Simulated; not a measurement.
# YbClO: which moments are parallel?

YbClO (space group R3̄m, No. 166). Collinear spins, PBEsol+U. Red arrows stand for moments up, blue ones for moments down; the arrows' direction in space is only a way to draw them. Other atoms are drawn small. Thin lines mark a cell that repeats in the calculation.

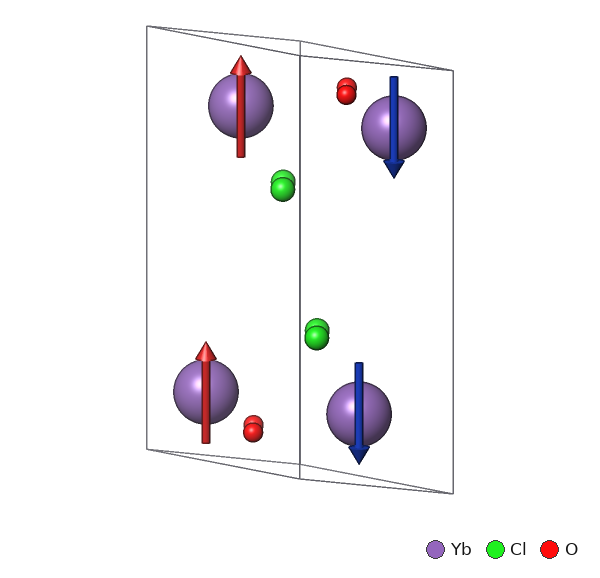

The Yb atoms carry 0.95 μB each, as the program attributes them to the atoms. Counted once each, as many moments point up as down, so the order is antiferromagnetic. Seen from any one Yb atom, of the 3 Yb at 3.71 Å, 2 are parallel and 1 antiparallel; of the 6 Yb at 3.89 Å, 2 are parallel and 4 antiparallel; all three Yb at 5.37 Å are antiparallel. Whether this order is the lowest in energy takes runs of other orders to tell.

Measured cost: 51 s on 8 threads of Arm Neoverse V2, shared host (SCF, PBEsol+U, spin-polarised, YbClO, 12 atoms, k-mesh 10×10×5, cutoff 420 eV).
